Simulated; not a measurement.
## N_i (6-fold void) in AlN (P6_3mc), charge −1

Wanted: the geometry of N_i (6-fold void) at charge −1 in AlN (P6_3mc), and the states that it brings. We take a cell of 72 host atoms with 1 N put in.

Calculated with an electronic-structure code; plane-wave PAW DFT, r2SCAN; relaxation and single points of a defect supercell at fixed charge in a uniform background.

### 1. The structure

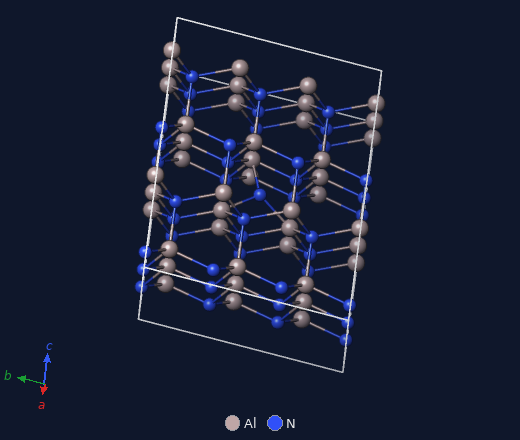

Start, viewed from a free direction; aluminium light grey, nitrogen blue. Some periodic images of atoms are drawn too.

The cell holds 73 atoms: 36 Al and 37 N. Cell: a = 9.320 Å, b = 9.320 Å, c = 9.956 Å, α = 90.0°, β = 90.0°, γ = 120.0°. It derives from AlN (space group P6_3mc). Nearest the centre at fractional (0.768, 0.717, 0.095): N73 at 0.00 Å, N71 at 1.82 Å, Al65 at 1.82 Å, Al62 at 1.82 Å, N60 at 1.82 Å, Al70 at 1.82 Å, N68 at 1.82 Å, N39 at 2.78 Å. The cell carries charge −1.

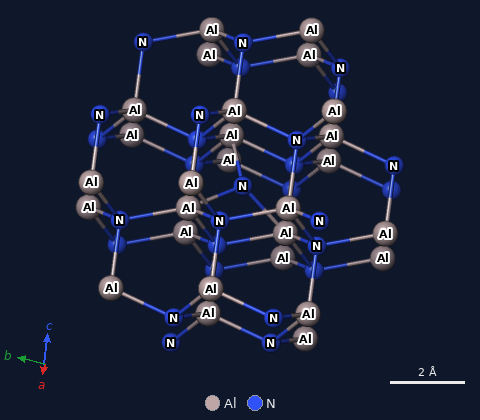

The atoms within 5 Å of the centre.

Structure file:

```xyz
73
Lattice="9.3196 0.0000 0.0000 -4.6598 8.0710 0.0000 0.0000 0.0000 9.9565" Properties=species:S:1:pos:R:3 pbc="T T T"
Al    1.5533    0.8968    2.4852
Al    0.0000    1.7936    4.9743
N     1.5533    0.8968    4.3848
N     0.0000    1.7936    1.8957
Al    1.5533    0.8968    7.4634
Al    0.0000    1.7936    9.9525
N     1.5533    0.8968    9.3631
N     0.0000    1.7936    6.8739
Al    0.0000    3.5871    2.4852
Al   -1.5533    4.4839    4.9743
N     0.0000    3.5871    4.3848
N    -1.5533    4.4839    1.8957
Al    0.0000    3.5871    7.4634
Al   -1.5533    4.4839    9.9525
N     0.0000    3.5871    9.3631
N    -1.5533    4.4839    6.8739
Al   -1.5533    6.2774    2.4852
Al   -3.1065    7.1742    4.9743
N    -1.5533    6.2774    4.3848
N    -3.1065    7.1742    1.8957
Al   -1.5533    6.2774    7.4634
Al   -3.1065    7.1742    9.9525
N    -1.5533    6.2774    9.3631
N    -3.1065    7.1742    6.8739
Al    4.6598    0.8968    2.4852
Al    3.1065    1.7936    4.9743
N     4.6598    0.8968    4.3848
N     3.1065    1.7936    1.8957
Al    4.6598    0.8968    7.4634
Al    3.1065    1.7936    9.9525
N     4.6598    0.8968    9.3631
N     3.1065    1.7936    6.8739
Al    3.1065    3.5871    2.4852
Al    1.5533    4.4839    4.9743
N     3.1065    3.5871    4.3848
N     1.5533    4.4839    1.8957
Al    3.1065    3.5871    7.4634
Al    1.5533    4.4839    9.9525
N     3.1065    3.5871    9.3631
N     1.5533    4.4839    6.8739
Al    1.5533    6.2774    2.4852
Al    0.0000    7.1742    4.9743
N     1.5533    6.2774    4.3848
N     0.0000    7.1742    1.8957
Al    1.5533    6.2774    7.4634
Al    0.0000    7.1742    9.9525
N     1.5533    6.2774    9.3631
N     0.0000    7.1742    6.8739
Al    7.7663    0.8968    2.4852
Al    6.2130    1.7936    4.9743
N     7.7663    0.8968    4.3848
N     6.2130    1.7936    1.8957
Al    7.7663    0.8968    7.4634
Al    6.2130    1.7936    9.9525
N     7.7663    0.8968    9.3631
N     6.2130    1.7936    6.8739
Al    6.2130    3.5871    2.4852
Al    4.6598    4.4839    4.9743
N     6.2130    3.5871    4.3848
N     4.6598    4.4839    1.8957
Al    6.2130    3.5871    7.4634
Al    4.6598    4.4839    9.9525
N     6.2130    3.5871    9.3631
N     4.6598    4.4839    6.8739
Al    4.6598    6.2774    2.4852
Al    3.1065    7.1742    4.9743
N     4.6598    6.2774    4.3848
N     3.1065    7.1742    1.8957
Al    4.6598    6.2774    7.4634
Al    3.1065    7.1742    9.9525
N     4.6598    6.2774    9.3631
N     3.1065    7.1742    6.8739
N     3.8169    5.7908    0.9459
```

Screening for the image-charge correction: ε∞ = (4.49, 4.49, 4.72), ε0 = (8.15, 8.15, 9.65), computed on the host (DFPT, PBEsol, on the r2SCAN cell), and a cell off the functional's own equilibrium shifts the ionic part.

The cell's shortest repeat is 9.3 Å.

The total moment is held at 2 μB.

### 2. Geometry, r2SCAN

Random displacements of about 0.05 Å break the site symmetry at the start, so that the relaxation can reach a distorted minimum if there is one. Forces are taken at one point at (¼, ¼, ¼). The cell holds 1 electron more than the neutral one, with a uniform background that keeps it neutral on the whole. The moment is locked at 2 μB to get this spin state; other moments, where tried, are runs of their own.

File qm1_M2.relax/input.yaml:

```yaml
crystal:
  lattice:
    - [3.10652185, 3.0e-08, 0.0]
    - [-1.55326095, 2.69032682, 0.0]
    - [0.0, 0.0, 4.97823886]
  atoms:
    - { symbol: Al, position: [0.66666667, 0.33333333, 0.49920333] }
    - { symbol: Al, position: [0.33333333, 0.66666667, 0.99920333] }
    - { symbol: "N", position: [0.66666667, 0.33333333, 0.88079667] }
    - { symbol: "N", position: [0.33333333, 0.66666667, 0.38079667] }
  supercell: [3, 3, 2]
  defects:
    - { interstitial: { symbol: "N", position: [0.768304, 0.717485, 0.095] } }
total_charge: -1
basis:
  ecutwfc: 500
  xc_grid: 2
hamiltonian:
  xc: r2scan
  pseudopotentials: { kind: paw, paw: { folder: soft_1 } }
kpoints:
  mp_grid: { grid: [1, 1, 1], shift: [0.25, 0.25, 0.25] }
magnetization:
  spin_polarized: true
  initial_magnetization: 2
  spin_locking: { lock_magnetization: hard }
scf:
  occupations: { method: fixed }
  max_iter: 80
output:
  forces: true
  charged_corrections: { epsilon: [4.49, 4.49, 4.72], static_epsilon: [8.15, 8.15, 9.65] }
relax:
  f_tol: 0.02
  max_steps: 80
  random_displacement: { amplitude: 0.05, seed: 4081 }
checkpoint:
  write: "../qm1_M2.relax.run"
  compress: false
  write_wavefunctions: true
  write_every: 100000
```

On the command line:

```
$ dft run input.yaml --threads 4 --pin off --max-ram 15073MiB --backend cpu --events-out ev --progress --plain --runs-dir out
```

Numbers of over 12 decimals in the logs are rounded to 6 here.

The program printed:

```text
[... repeated set-up lines and file paths are left out, and long positions are rounded to six places ...]
Warning: This run holds its total moment fixed (magnetization.spin_locking.lock_magnetization: hard) and mixes its density by anderson or broyden (scf.mixing.algorithm, typed or taken by auto). [...]
Engine: dft, aarch64-unknown-linux-gnu
Pseudopotentials: kind: paw
Pseudopotential: Al, paw, valence charge 3, recommended cutoff 500 eV (meta_gga), soft_1/Al.paw
Pseudopotential: N, paw, valence charge 5, recommended cutoff 500 eV (meta_gga), soft_1/N.paw
Functional definition: r2SCAN
  parameter k0 = 0.174
  parameter k1 = 0.065
  parameter a1 = 4.9479
  exchange = r2scan_x(k0 = k0, k1 = k1, a1 = a1)
  correlation = r2scan_c
Crystal: 73 atoms, lattice volume = 748.907 Å³
Basis set: ecut = 500 eV, 18913 PW (Γ), exchange–correlation on 144×144×150 points (8 copies of the dense FFT grid, shifted against one another)
Bands: 221, of which v1, the nominal top of the filled ones, is band 147 counted from 1 (146 counted from 0)
Symmetry: 1 space group operations
k-points: 1
Non-local potential: Al, projectors of the file, l = 0: 2, l = 1: 2, l = 2: 1
Non-local potential: N, projectors of the file, l = 0: 2, l = 1: 2, l = 2: 1
PAW form: soft (Blöchl's): semilocal exchange-correlation on the pseudo side does not see the compensation charge
PAW frozen core: Al, regenerated for the run's functional (the file was generated under x = pbe(κ = 0.804, μ = 0.219515), c = pbe(β = 0.066725))
PAW frozen core: N, regenerated for the run's functional (the file was generated under x = pbe(κ = 0.804, μ = 0.219515), c = pbe(β = 0.066725))
PAW one-centre angular grid: Al, 302 points (default); XC on 160 Gauss nodes
PAW one-centre angular grid: N, 302 points (default); XC on 160 Gauss nodes
Initial density: superposition of atomic densities (chi_scale 0.1, normalization cell, long waves kept (reshape's long-wave potential 0.20 eV rms))
Starting moments: Σ|m| = 2 μB on 73 of 73 sites
Initial wavefunctions: pseudopotential atomic-orbital guess
Functional: x = r2scan, c = r2scan; τ floored in thin density (d = 2e-4 eV/Å³)
SCF iter   1: F=—  HF=-33822.180929 eV  |F-HF|=—  |Δ(HF+E_count)|=         —  Δρ=6.79e-2 (↑6.79e-2 ↓6.66e-2)  dr2=1.61e2  dr2_τ=4.97e0  dr2_m=1.09e0  M=2.000 μB ∫|m|=2.022 μB  β_m=1.20  ethr=3.10e-3  ⟨swp⟩=6.0  Hψ=1510  notcnv=0  defer=138
preconditioner: auto → Resta (q_TF=auto, 2.335 Å⁻¹)  ε∞=3.3  [insulator: Δε(μ)=1.794 eV  Ē_g=15.257 eV  n_scr=156 (ndim 8)  ℏωp=23.3 eV  f_vac=0.000  ε∞_Penn≈3.3]
spin=Collinear: Resta preconditioning applied to the charge; magnetization (m = ρ↑ − ρ↓) channel mixes plain (no charge-response kernel on spin).
SCF iter   2: F=—  HF=-33791.744678 eV  |F-HF|=—  |Δ(HF+E_count)|=    3.04e1  Δρ=3.47e-2 (↑3.47e-2 ↓3.47e-2)  dr2=4.39e1  dr2_τ=3.60e-1  dr2_m=1.15e-2  M=2.000 μB ∫|m|=2.131 μB  β_m=1.20  ethr=3.10e-3  ⟨swp⟩=3.0  Hψ=767  notcnv=0  defer=144  κ⁻¹=1.0e0(r=1)
SCF iter   3: F=—  HF=-33787.958024 eV  |F-HF|=—  |Δ(HF+E_count)|=    3.79e0  Δρ=1.76e-2 (↑1.76e-2 ↓1.75e-2)  dr2=5.78e0  dr2_τ=6.26e-2  dr2_m=8.67e-3  M=2.000 μB ∫|m|=2.151 μB  β_m=1.20  ethr=3.10e-3  ⟨swp⟩=2.5  Hψ=773  notcnv=0  defer=136  κ⁻¹=6.6e-2(r=2)
SCF iter   4: F=—  HF=-33788.651385 eV  |F-HF|=—  |Δ(HF+E_count)|=   6.93e-1  Δρ=1.17e-2 (↑1.17e-2 ↓1.17e-2)  dr2=2.06e0  dr2_τ=3.00e-2  dr2_m=1.18e-3  M=2.000 μB ∫|m|=2.140 μB  β_m=1.20  ethr=1.97e-3  ⟨swp⟩=2.0  Hψ=314  notcnv=0  defer=143  κ⁻¹=6.4e-3(r=3)
SCF iter   5: F=—  HF=-33788.828089 eV  |F-HF|=—  |Δ(HF+E_count)|=   1.77e-1  Δρ=1.66e-3 (↑1.58e-3 ↓1.66e-3)  dr2=3.65e-2  dr2_τ=1.26e-3  dr2_m=3.59e-3  M=2.000 μB ∫|m|=2.124 μB  β_m=1.20  ethr=7.01e-4  ⟨swp⟩=2.0  Hψ=427  notcnv=0  defer=140  κ⁻¹=3.9e-4(r=4)
SCF iter   6: F=—  HF=-33788.838388 eV  |F-HF|=—  |Δ(HF+E_count)|=   1.03e-2  Δρ=9.22e-4 (↑9.22e-4 ↓9.12e-4)  dr2=1.26e-2  dr2_τ=2.58e-4  dr2_m=1.01e-4  M=2.000 μB ∫|m|=2.129 μB  β_m=1.20  ethr=1.24e-5  ⟨swp⟩=2.0  Hψ=681  notcnv=0  defer=144  κ⁻¹=1.0e-4(r=5)
SCF iter   7: F=—  HF=-33788.839877 eV  |F-HF|=—  |Δ(HF+E_count)|=   1.49e-3  Δρ=4.92e-4 (↑4.77e-4 ↓4.92e-4)  dr2=3.45e-3  dr2_τ=6.41e-5  dr2_m=3.75e-5  M=2.000 μB ∫|m|=2.130 μB  β_m=1.20  ethr=4.28e-6  ⟨swp⟩=2.0  Hψ=607  notcnv=0  defer=144  κ⁻¹=1.8e-5(r=6)
SCF iter   8: F=—  HF=-33788.840124 eV  |F-HF|=—  |Δ(HF+E_count)|=   2.47e-4  Δρ=1.54e-4 (↑1.54e-4 ↓1.46e-4)  dr2=4.64e-4  dr2_τ=8.29e-6  dr2_m=7.57e-6  M=2.000 μB ∫|m|=2.128 μB  β_m=1.20  ethr=1.17e-6  ⟨swp⟩=2.5  Hψ=674  notcnv=0  defer=144  κ⁻¹=3.4e-6(r=7)
SCF iter   9: F=—  HF=-33788.840268 eV  |F-HF|=—  |Δ(HF+E_count)|=   1.45e-4  Δρ=5.43e-5 (↑5.43e-5 ↓5.41e-5)  dr2=7.25e-5  dr2_τ=1.13e-6  dr2_m=6.43e-7  M=2.000 μB ∫|m|=2.128 μB  β_m=1.20  ethr=1.58e-7  ⟨swp⟩=2.0  Hψ=603  notcnv=0  defer=144  κ⁻¹=4.5e-7(r=8)
SCF iter  10: F=—  HF=-33788.840257 eV  |F-HF|=—  |Δ(HF+E_count)|=   1.08e-5  Δρ=3.04e-5 (↑3.04e-5 ↓2.97e-5)  dr2=1.68e-5  dr2_τ=3.37e-7  dr2_m=1.57e-7  M=2.000 μB ∫|m|=2.128 μB  β_m=1.20  ethr=2.47e-8  ⟨swp⟩=2.5  Hψ=603  notcnv=0  defer=144  κ⁻¹=4.0e-7(r=8)
SCF iter  11: F=-33788.840251 eV  HF=-33788.840251 eV  |F-HF|=6.03e-7  |Δ(HF+E_count)|=   6.30e-6  Δρ=1.29e-5 (↑1.25e-5 ↓1.29e-5)  dr2=2.03e-6  dr2_τ=7.26e-8  dr2_m=3.41e-8  M=2.000 μB ∫|m|=2.128 μB  ethr=3.40e-9  ⟨swp⟩=3.0  Hψ=1038  notcnv=0
SCF 1 converged in 11 iterations: F = -33788.840251 eV  dr2 = 2.03e-6
  greatest PAW one-centre occupation: 0.882 electrons in one spin orbital (limit 2), on the N atom at site 72 (counted from 0), in its partial waves of l = 0
relax step   1: F+E_penalty+E_count = -33788.84025058 eV  Δ(F+E_penalty+E_count) = +0.000e0 eV  max|allowed force component| = 7.038e0 eV/Å  Δτ_max = 0.0000 Å  (11 SCF iters, dr2 threshold 1.00e-5 eV, accepted)
[... the SCF cycles and remarks between the steps are left out from here to the last step ...]
relax step   2: F+E_penalty+E_count = -33792.99467058 eV  Δ(F+E_penalty+E_count) = -4.154e0 eV  max|allowed force component| = 3.672e0 eV/Å  Δτ_max = 0.1554 Å  (8 SCF iters, dr2 threshold 1.00e-4 eV, accepted)
relax step   3: F+E_penalty+E_count = -33794.24095368 eV  Δ(F+E_penalty+E_count) = -1.246e0 eV  max|allowed force component| = 7.207e-1 eV/Å  Δτ_max = 0.1747 Å  (7 SCF iters, dr2 threshold 1.00e-4 eV, accepted)
relax step   4: F+E_penalty+E_count = -33794.40331352 eV  Δ(F+E_penalty+E_count) = -1.624e-1 eV  max|allowed force component| = 3.732e-1 eV/Å  Δτ_max = 0.2000 Å  (8 SCF iters, dr2 threshold 3.25e-5 eV, accepted)
[...]
SCF iter   3: F=—  HF=-33794.562712 eV  |F-HF|=—  |Δ(HF+E_count)|=   4.71e-5  Δρ=1.12e-4 (↑1.04e-4 ↓1.12e-4)  dr2=1.97e-4  dr2_τ=1.51e-6  dr2_m=1.64e-6  M=2.000 μB ∫|m|=2.216 μB  β_m=1.20  ethr=1.48e-7  ⟨swp⟩=2.0  Hψ=604  notcnv=0  defer=134  κ⁻¹=4.5e-2(r=2)
SCF iter   4: F=—  HF=-33794.562715 eV  |F-HF|=—  |Δ(HF+E_count)|=   3.85e-6  Δρ=5.60e-5 (↑5.60e-5 ↓5.09e-5)  dr2=4.37e-5  dr2_τ=4.55e-7  dr2_m=5.75e-7  M=2.000 μB ∫|m|=2.216 μB  β_m=1.20  ethr=6.71e-8  ⟨swp⟩=2.0  Hψ=604  notcnv=0  defer=134  κ⁻¹=9.6e-3(r=3)
SCF iter   5: F=—  HF=-33794.562219 eV  |F-HF|=—  |Δ(HF+E_count)|=   4.96e-4  Δρ=2.10e-5 (↑2.10e-5 ↓1.86e-5)  dr2=6.00e-6  dr2_τ=6.55e-8  dr2_m=1.70e-7  M=2.000 μB ∫|m|=2.217 μB  β_m=1.20  ethr=1.48e-8  ⟨swp⟩=2.0  Hψ=567  notcnv=0  defer=134  κ⁻¹=2.2e-3(r=4)
SCF iter   6: F=—  HF=-33794.562220 eV  |F-HF|=—  |Δ(HF+E_count)|=   1.16e-6  Δρ=8.94e-6 (↑7.10e-6 ↓8.94e-6)  dr2=9.22e-7  dr2_τ=1.47e-8  dr2_m=5.94e-8  M=2.000 μB ∫|m|=2.217 μB  β_m=1.20  ethr=2.04e-9  ⟨swp⟩=2.0  Hψ=601  notcnv=0  defer=134  κ⁻¹=5.2e-4(r=5)
SCF iter   7: F=—  HF=-33794.562221 eV  |F-HF|=—  |Δ(HF+E_count)|=   3.91e-7  Δρ=4.55e-6 (↑4.11e-6 ↓4.55e-6)  dr2=2.75e-7  dr2_τ=3.62e-9  dr2_m=3.37e-9  M=2.000 μB ∫|m|=2.217 μB  β_m=1.20  ethr=3.14e-10  ⟨swp⟩=2.0  Hψ=602  notcnv=0  defer=134  κ⁻¹=5.0e-5(r=6)
SCF iter   8: F=-33794.562221 eV  HF=-33794.562221 eV  |F-HF|=3.13e-8  |Δ(HF+E_count)|=   9.42e-8  Δρ=1.87e-6 (↑1.87e-6 ↓1.83e-6)  dr2=4.24e-8  dr2_τ=9.61e-10  dr2_m=8.82e-10  M=2.000 μB ∫|m|=2.217 μB  ethr=3.40e-11  ⟨swp⟩=3.5  Hψ=1039  notcnv=0
SCF 27 converged in 8 iterations: F = -33794.562221 eV  dr2 = 4.24e-8
relax step  27: F+E_penalty+E_count = -33794.56222095 eV  Δ(F+E_penalty+E_count) = -4.219e-4 eV  max|allowed force component| = 9.282e-3 eV/Å  Δτ_max = 0.0103 Å  (8 SCF iters, accepted)
NSCF: frozen V_eff on 1 k-points
the band table was solved once a step of the walk had ended and its energy, with any forces and stress, was formed, with the checks that follow a solve (2400 applications of the Hamiltonian). They found nothing against the state; [...]
iter 1 solved again at ethr=1.44e-11 eV; its pass at ethr=3.10e-3 eV (dr2=4.24e-8 eV) is discarded
SCF iter   1: F=—  HF=-33794.562221 eV  |F-HF|=—  |Δ(HF+E_count)|=         —  Δρ=1.87e-6 (↑1.87e-6 ↓1.83e-6)  dr2=4.24e-8  dr2_τ=9.60e-10  dr2_m=8.81e-10  M=2.000 μB ∫|m|=2.217 μB  β_m=1.20  ethr=1.44e-11  ⟨swp⟩=1.0  Hψ=1234  notcnv=0
SCF iter   2: F=-33794.562221 eV  HF=-33794.562221 eV  |F-HF|=1.72e-8  |Δ(HF+E_count)|=   1.77e-8  Δρ=1.34e-6 (↑1.34e-6 ↓1.32e-6)  dr2=2.38e-8  dr2_τ=3.47e-10  dr2_m=6.11e-11  M=2.000 μB ∫|m|=2.217 μB  ethr=1.44e-11  ⟨swp⟩=3.0  Hψ=746  notcnv=0
SCF 28 converged in 2 iterations: F = -33794.562221 eV  dr2 = 2.38e-8
NSCF: frozen V_eff on 1 k-points
the band table was solved once a step of the walk had ended and its energy, with any forces and stress, was formed, with the checks that follow a solve (1575 applications of the Hamiltonian). They found nothing against the state; [...]
SCF converged after 2 iterations
Stability not checked: this state was not tested for a lower state beside it, because the mixer in use, unlike msr1, does not test its closes by its own steps (another_mixer; see scf.mixing.algorithm and scf.lower_state_search)
Magnetization: 2.0000 μB (148.0000 up, 146.0000 down)
Absolute magnetization: 2.2201 μB (∫|ρ↑−ρ↓|, with the PAW one-centre terms)
Spin contamination: 0.0121 ħ² per cell (⟨S²⟩ above its minimum at these occupations)
Per-site moments (μB) at R_I (Å): [(2.8669863856745878e-5, 0.775542), (0.000246882, 0.775598), (0.000701642, 0.779319), [... 70 left out ...]
Free energy (F): -33794.562221 eV
Harris-Foulkes:  -33794.562221 eV  (|F-HF|=1.72e-8)
Internal energy: -33794.562221 eV  (E = F + TS)
E sigma→0 (E₀):  -33794.562221 eV
Fermi energy:    8.552094 (↑ 8.241162, ↓ 8.552094) eV
--- Per-component energies (eV) ---
  E_band       = 453.713635
  E_kinetic    = 5838.431196
  E_local      = -7793.035170  (includes V_loc(G=0)·N_el)
  E_nonlocal   = 1611.734564
  E_hartree    = 2910.688571
  E_xc         = -3539.804595
  E_vxc        = -4347.452990  (∫ρ·V_xc dr)
  E_paw        = -21911.599860  (= ΣΔE_a)
  E_vpaw       = -909.684003  (= ΣTr[D̂ρ^β])
  E_aug_tail   = 0.000417  (compensation charges beyond the density's cutoff)
  E_vtau       = 232.342509  (kinetic-family band-sum trace: ∫τ·v_τ [+ j·A + Jᵃ·Aᵃ] dr)
  E_ewald      = -10907.719556
  E_core_change = -3.257789  (= ΣΔE_core)
  E_smearing   = -0.000000  (= −TS)
  E_closure    = -0.000000  (closes the sum)
  E_deformation_potential = -17.387819  (in the stress; not in F)
  Σ components = -33794.562221   (vs F -33794.562221, Δ=0.00e0)
--- Forces (eV/Å), atoms counted from 1 ---
  atom   1  Al    -0.00235813     0.00154565     0.00200680
  atom   2  Al     0.00045509     0.00058083     0.00060951
  [... 30 atoms left out ...]
  atom  33  Al     0.00173852     0.00267671     0.00159055
  [... 5 atoms left out ...]
  atom  39  N      0.00067158     0.00571644     0.00301894
  [... 7 atoms left out ...]
  atom  47  N     -0.00735915     0.00509932    -0.00848862
  [... 12 atoms left out ...]
  atom  60  N     -0.00311916     0.00214770     0.00076487
  [... 1 atom left out ...]
  atom  62  Al    -0.00566501    -0.00023494    -0.00020836
  [... 2 atoms left out ...]
  atom  65  Al    -0.00023612    -0.00361683     0.00030759
  [... 2 atoms left out ...]
  atom  68  N      0.00202496     0.00083355     0.00264780
  [... 1 atom left out ...]
  atom  70  Al     0.00275873    -0.00371618    -0.00150555
  atom  71  N     -0.00180463    -0.00176986     0.00000153
  [... 1 atom left out ...]
  atom  73  N      0.00905765    -0.00570789    -0.00500278
  max |Σ_I F_I| component: 5.84e-2 eV/Å
--- Charged-cell corrections in eV (Makov–Payne, q = -1.000 e, ε = [8.150, 8.150, 9.650]) ---
  F (periodic)     = -33794.562221  (uncorrected; the corrections below are reported, never added to it)
  E_corr1          = +0.262777  (monopole, q²α_M/2ε̄L, of the cell on which ε is isotropic)
  F Makov-Payne    = -33794.299443  (F + E_corr1; no measured alignment; for a localised charge, not one spread in a band: unchecked)
  no potential alignment in this run, which stands beside a crystal: run the host's input off dft write-host-input, and read the two finished runs by dft place-levels (neither reads a slab, a wire or a sheet, whose cell leaves a vacuum)
--- Band table (eV) ---
  k-point 0 ↑: bands = ["-9.2923", "-8.6399", "-8.3966", "-8.3046", [... 213 left out ...] "18.0389", "18.1255", "18.5812", "18.6200"]
  k-point 0 ↓: bands = ["-8.7483", "-8.4563", "-8.3875", "-8.2668", [... 213 left out ...] "18.0769", "18.1743", "18.6002", "18.6384"]
--- Relaxed structure (27 steps of the walk, 18 accepted, 0 SCFs on fresh bases) ---
  F+E_penalty+E_count = -33794.56222095 eV   max|allowed force component| = 9.282e-3 eV/Å
  atoms:
    - { symbol: Al, position: [0.223912, 0.111214, 0.249009] }
    - { symbol: Al, position: [0.112908, 0.222084, 0.502564] }
    [... 30 atoms left out ...]
    - { symbol: Al, position: [0.562658, 0.447603, 0.249246] }
    [... 5 atoms left out ...]
    - { symbol: N, position: [0.550818, 0.435870, 0.931798] }
    [... 7 atoms left out ...]
    - { symbol: N, position: [0.545817, 0.788988, 0.926055] }
    [... 12 atoms left out ...]
    - { symbol: N, position: [0.791068, 0.544272, 0.207563] }
    [... 1 atom left out ...]
    - { symbol: Al, position: [0.777120, 0.557873, 1.008996] }
    [... 2 atoms left out ...]
    - { symbol: Al, position: [0.887629, 0.772547, 0.249363] }
    [... 2 atoms left out ...]
    - { symbol: N, position: [0.783972, 0.897096, 0.200208] }
    [... 1 atom left out ...]
    - { symbol: Al, position: [0.767585, 0.880509, 0.998349] }
    - { symbol: N, position: [0.899062, 0.784102, 0.931869] }
    [... 1 atom left out ...]
    - { symbol: N, position: [0.669448, 0.665282, 0.073793] }
```

Run time: 12 min. Hardware: 4 threads of Arm Neoverse V1, shared host; peak memory 2.7 GiB; 48 min of CPU time.

(Part 1 of 2 ends here.)

[Logs are printed without paths, hosts, clocks, repeated set-up lines and the standing remarks that a program may print on its own settings, such as how far it seeks lower states.]

[Hosts, paths, dates, database ids (printed as entryN), source tags and the programs' standing remarks are cut or masked in the printed files.]

[A defect's name tells the site on which it was built; relaxed atoms can leave that site.]

[For some hosts the program warned that the k-mesh of the response run may be too coarse for force constants and the static dielectric constant; such warnings are not shown here.]
